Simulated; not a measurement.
# Si: which phonons feel the volume

Si (space group Fd3̄m, No. 227), a = 5.402 Å. Phonons computed with LDA from force constants that density-functional perturbation theory gave on 4 × 4 × 4 wavevectors (a plane-wave cutoff of 420 eV and 12 × 12 × 12 k-points).

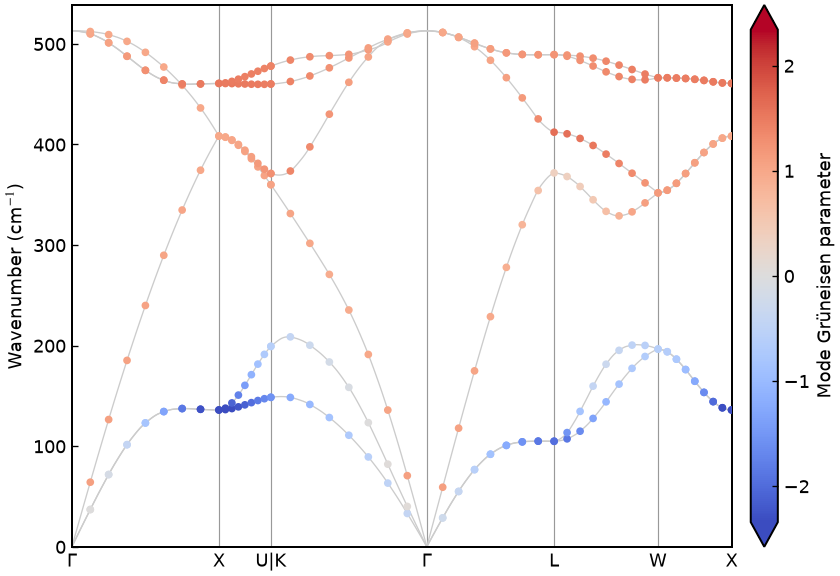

The Grüneisen parameter of a mode, −d ln ω / d ln V, tells how its frequency responds to a change of volume; here it comes from phonons at 98.5 and 101.5 % of the volume. Apart from Γ itself it runs on this path from −2.44 (at X, 136 cm⁻¹) to 1.62 (at L, 412 cm⁻¹). 32 % of the points are negative: these modes stiffen as the crystal expands, and where they dominate, at low temperature, they can make it contract on heating.

The crystal structure behind this run, an ordinary form of Si, was measured under non-ambient conditions.

The run (DFPT phonons, LDA, Si, 2 atoms, k-mesh 12×12×12, cutoff 420 eV, q-mesh 4×4×4) took 1.7 min on 4 threads of Arm Neoverse N1, shared host.
